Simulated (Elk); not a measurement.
# CrCl₃: density of states, spin by spin

CrCl₃ (space group R3̄, No. 148); a = 5.996 Å and c = 17.885 Å. A PBE+U calculation with U = 3.5 eV on Cr d in Elk (6 × 6 × 6 k-points). The cell is a computed one from the Materials Project. Zero is the top of the valence band. The minority spin is drawn downwards.

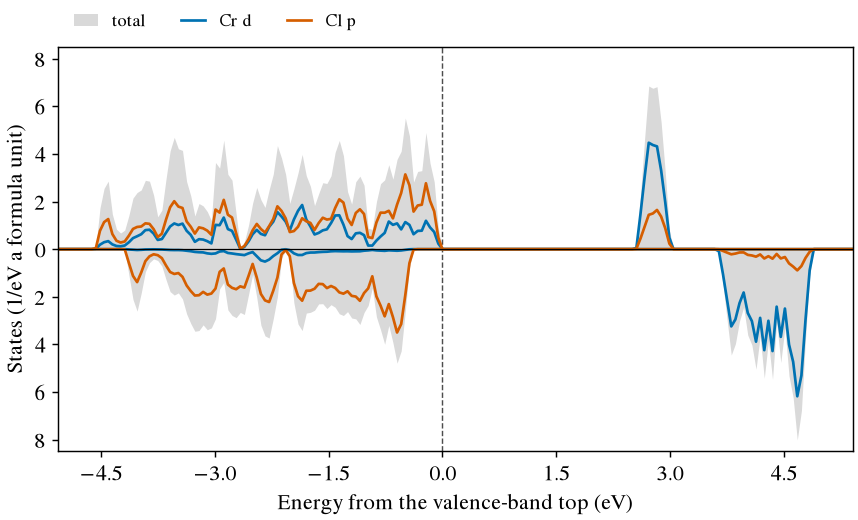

The two spins differ by 3.00 electrons a formula unit: a spin moment of 3.00 μB. No states of either spin lie in the 2.6 eV above zero. How well PBE+U does for the gap depends on U; it often stays below the measured one. Of the few simple magnetic orders tried, parallel moments have the lowest energy. That alone doesn't make CrCl₃ a ferromagnet, since spirals and orders with longer periods weren't among them. The curves by orbital count only what lies inside spheres round the atoms.

The run (Elk, PBE+U, LAPW, spin-polarised, CrCl3, 8 atoms, k-mesh 6×6×6) took 2.2 min on 4 threads of Arm Neoverse V1, shared host.
